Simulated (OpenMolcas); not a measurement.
# Run report: Ag³⁺, multiconfigurational calculation

Ag³⁺. Computed at this level: state-averaged SS-CASPT2, IPEA shift 0.6, imaginary shift 0.4 hartree, closed shells 4s 4p correlated, active space 8 electrons in the shell 4d, basis ANO-R3, X2C scalar Hamiltonian, spin-orbit coupling by RASSI with atomic mean-field integrals (OpenMolcas).

## Input
```
&GATEWAY
Coord
1

Ag 0.0 0.0 0.0
Basis=ANO-R3
Group=XYZ
NoMove
AngMom=0.0 0.0 0.0
AMFI
&SEWARD
&RASSCF
FileOrb=start.orb
Symmetry=1
Spin=3
nActEl=8 0 0
Inactive=9 9
Ras2=5 0
CIRoot=10 10 1
SDav=10
CIMx=300
Iter=120 100
PrWF=0.3
OrbListing=Nothing
MaxOrb=0
Atom
>>> COPY $Project.JobIph JOB001
&RASSCF
FileOrb=start.orb
Symmetry=1
Spin=1
nActEl=8 0 0
Inactive=9 9
Ras2=5 0
CIRoot=15 15 1
SDav=15
CIMx=300
Iter=120 100
PrWF=0.3
OrbListing=Nothing
MaxOrb=0
Atom
>>> COPY $Project.JobIph JOB002
&RASSI
NrOfJobIphs=2 10 14
1 2 3 4 5 6 7 8 9 10
1 2 3 4 5 6 7 8 9 10 11 12 13 14
IphNames
JOB001
JOB002
EJob
SpinOrbit
DIPRint=1.0
SOCoupling=1000.0
Subsets=2
MEES
Property=10
'ANGMOM' 1 'ANGMOM' 2 'ANGMOM' 3 'MLTPL  1' 1 'MLTPL  1' 2 'MLTPL  1' 3
'AMFI' 1 'AMFI' 2 'AMFI' 3 'MLTPL  2' 6
SOProperty=3
'ANGMOM' 1 'ANGMOM' 2 'ANGMOM' 3
>>> COPY JOB001 $Project.JobIph
&CASPT2
Multistate=10 1 2 3 4 5 6 7 8 9 10
Frozen=8 6
IPEA=0.6
Imaginary=0.4
MaxIter=60
WThr=0.0 0.3 0.05
PrWF=0.5
NoMix
>>> COPY JOB002 $Project.JobIph
&CASPT2
Multistate=14 1 2 3 4 5 6 7 8 9 10 11 12 13 14
Frozen=8 6
IPEA=0.6
Imaginary=0.4
MaxIter=60
WThr=0.0 0.3 0.05
PrWF=0.5
NoMix
```

The file start.orb holds starting orbitals from an earlier step. A driver script formed the levels outside the program, from RASSI's spin-orbit matrix and the CASPT2 energies (for multi-state variants, the effective Hamiltonian), averaged over the components of each term or state. The log and the time are those of the CASPT2 step.

Run as:
```bash
OMP_NUM_THREADS=1 MOLCAS_MEM=2252 MOLCAS_PROJECT=a pymolcas a.inp > a.log  # once for each step of the input, in one work folder
```

## Output (extracts)
```
--- CASPT2 ---
Orbital specifications:
      -----------------------

      Symmetry species                           1   2
                                                ag  au
      Frozen orbitals                            8   6
      Inactive orbitals                          1   3
      Active orbitals                            5   0
      Secondary orbitals                        37  41
      Deleted orbitals                           0   0
      Number of basis functions                 51  50
Type of calculation                        MS-CASPT2
      Fock operator                              state-specific
      IPEA shift                                 0.60
      Real shift                                 0.00
      Imaginary shift                            0.40
      The input orbitals will be transformed to quasi-canonical
Reference energy:       -5310.6961668804
      E2 (Non-variational):      -0.5816500905
      Shift correction:          -0.0017901584
      E2 (Variational):          -0.5834402489
      Total energy:           -5311.2796071293
      Residual norm:              0.0000003170
      Reference weight:           0.93298
      Contributions to the CASPT2 correlation energy
      Active & Virtual Only:         -0.2348422126
      One Inactive Excited:          -0.2502405951
      Two Inactive Excited:          -0.0965672828
Reference energy:       -5310.6961668804
      E2 (Non-variational):      -0.5816314545
      Shift correction:          -0.0017822426
      E2 (Variational):          -0.5834136971
      Total energy:           -5311.2795805775
      Residual norm:              0.0000003254
      Reference weight:           0.93305
      Contributions to the CASPT2 correlation energy
      Active & Virtual Only:         -0.2346507799
      One Inactive Excited:          -0.2504775430
      Two Inactive Excited:          -0.0965031315
::    CASPT2 Root  1     Total energy:  -5311.27960713
::    CASPT2 Root  2     Total energy:  -5311.27958058
::    CASPT2 Root  3     Total energy:  -5311.27967619
::    CASPT2 Root  4     Total energy:  -5311.27973809
::    CASPT2 Root  5     Total energy:  -5311.27951897
::    CASPT2 Root  6     Total energy:  -5311.27975081
::    CASPT2 Root  7     Total energy:  -5311.27992381
::    CASPT2 Root  8     Total energy:  -5311.22217819
::    CASPT2 Root  9     Total energy:  -5311.22217822
::    CASPT2 Root 10     Total energy:  -5311.22217816
::    MS-CASPT2 Root  1     Total energy:  -5311.28190180
::    MS-CASPT2 Root  2     Total energy:  -5311.28107404
::    MS-CASPT2 Root  3     Total energy:  -5311.28037056
::    MS-CASPT2 Root  4     Total energy:  -5311.27996370
::    MS-CASPT2 Root  5     Total energy:  -5311.27979264
::    MS-CASPT2 Root  6     Total energy:  -5311.27809357
::    MS-CASPT2 Root  7     Total energy:  -5311.27708619
::    MS-CASPT2 Root  8     Total energy:  -5311.22205762
::    MS-CASPT2 Root  9     Total energy:  -5311.22200997
::    MS-CASPT2 Root 10     Total energy:  -5311.22198005
--- CASPT2 ---
Orbital specifications:
      -----------------------

      Symmetry species                           1   2
                                                ag  au
      Frozen orbitals                            8   6
      Inactive orbitals                          1   3
      Active orbitals                            5   0
      Secondary orbitals                        37  41
      Deleted orbitals                           0   0
      Number of basis functions                 51  50
Type of calculation                        MS-CASPT2
      Fock operator                              state-specific
      IPEA shift                                 0.60
      Real shift                                 0.00
      Imaginary shift                            0.40
      The input orbitals will be transformed to quasi-canonical
Reference energy:       -5310.6338084534
      E2 (Non-variational):      -0.5966160851
      Shift correction:          -0.0019541681
      E2 (Variational):          -0.5985702533
      Total energy:           -5311.2323787067
      Residual norm:              0.0000001773
      Reference weight:           0.92983
      Contributions to the CASPT2 correlation energy
      Active & Virtual Only:         -0.2443277849
      One Inactive Excited:          -0.2496971788
      Two Inactive Excited:          -0.1025911215
Reference energy:       -5310.6338084534
      E2 (Non-variational):      -0.5967518998
      Shift correction:          -0.0019553875
      E2 (Variational):          -0.5987072873
      Total energy:           -5311.2325157407
      Residual norm:              0.0000001794
      Reference weight:           0.92979
      Contributions to the CASPT2 correlation energy
      Active & Virtual Only:         -0.2444026334
      One Inactive Excited:          -0.2497584793
      Two Inactive Excited:          -0.1025907871
::    CASPT2 Root  1     Total energy:  -5311.23237871
::    CASPT2 Root  2     Total energy:  -5311.23251574
::    CASPT2 Root  3     Total energy:  -5311.23236890
::    CASPT2 Root  4     Total energy:  -5311.23234200
::    CASPT2 Root  5     Total energy:  -5311.23236763
::    CASPT2 Root  6     Total energy:  -5311.20080178
::    CASPT2 Root  7     Total energy:  -5311.20108197
::    CASPT2 Root  8     Total energy:  -5311.20121016
::    CASPT2 Root  9     Total energy:  -5311.20112276
::    CASPT2 Root 10     Total energy:  -5311.20123819
::    CASPT2 Root 11     Total energy:  -5311.20094132
::    CASPT2 Root 12     Total energy:  -5311.20091937
::    CASPT2 Root 13     Total energy:  -5311.20104883
::    CASPT2 Root 14     Total energy:  -5311.20162650
::    MS-CASPT2 Root  1     Total energy:  -5311.23264958
::    MS-CASPT2 Root  2     Total energy:  -5311.23255992
::    MS-CASPT2 Root  3     Total energy:  -5311.23245310
::    MS-CASPT2 Root  4     Total energy:  -5311.23240653
::    MS-CASPT2 Root  5     Total energy:  -5311.23238625
::    MS-CASPT2 Root  6     Total energy:  -5311.20442537
::    MS-CASPT2 Root  7     Total energy:  -5311.20378052
::    MS-CASPT2 Root  8     Total energy:  -5311.20323456
::    MS-CASPT2 Root  9     Total energy:  -5311.20203072
::    MS-CASPT2 Root 10     Total energy:  -5311.20134532
::    MS-CASPT2 Root 11     Total energy:  -5311.20033900
::    MS-CASPT2 Root 12     Total energy:  -5311.19917724
::    MS-CASPT2 Root 13     Total energy:  -5311.19806721
::    MS-CASPT2 Root 14     Total energy:  -5311.19710856
```

## Spin-orbit levels, grouped by J and assigned

```csv
Configuration,Level,E (eV),LS purity (%),Landé g
4d⁸,³F₄,0,99,1.248
4d⁸,³F₃,0.5050,100,1.084
4d⁸,³F₂,0.7039,83,0.731
4d⁸,"J = 2 (even, mixed)",1.508,47,1.191
4d⁸,³P₁,2.070,100,1.501
4d⁸,"J = 2 (even, mixed)",2.155,51,1.245
4d⁸,³P₀,2.190,100,–
4d⁸,¹G₄,2.546,99,1.002
```

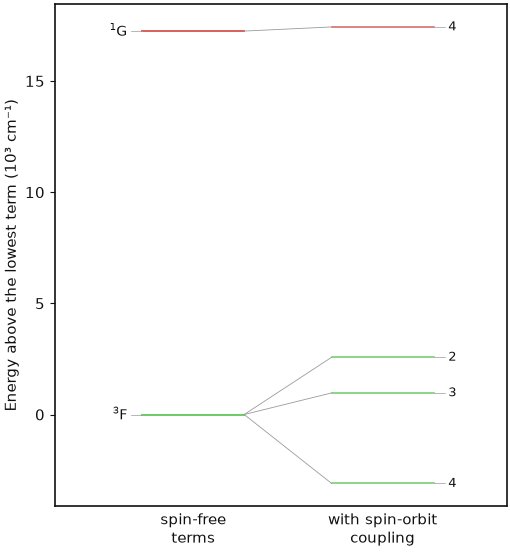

*Terms of Ag³⁺ without and with spin-orbit coupling; numbers at the right are J.*

³F (at 0) splits over 5,680 cm⁻¹ into J = 4, 3, 2 from the bottom up (inverted); ¹G (at 17,200 cm⁻¹) gives the one level J = 4. The ground level lies 3,100 cm⁻¹ below the lowest term.

## Key numbers

- outcome: converged
- lowest level: 4d⁸ ³F₄
- first excited level: 4d⁸ ³F₃, 4,074 cm⁻¹ (measured: 4,172)
- energy of the lowest spin-free term: −5311.27969 hartree
- energy of the lowest spin-orbit level: −5311.29382 hartree
- CASPT2 correlation energy: −0.5835 hartree
- largest spread among components of a term: 181.0 cm⁻¹
- lowest reference weight: 0.930
- hardware: 1 thread of Intel Xeon (Granite Rapids), 128 GiB of memory available, shared host
- wall time: 7.5 s

## Notes

The components of ¹G, which symmetry makes degenerate, are split by 181 cm⁻¹ in CASPT2, and those of 1 more by over 50 cm⁻¹. This is an artefact; the levels of such states rest on averages and are uncertain by about as much. The run is of multi-state type; this report uses its single-state energies. To bear in mind: levels of higher terms that fall inside the range are not drawn; spin-free states above about 53,000 cm⁻¹ are left out of the spin-orbit step.
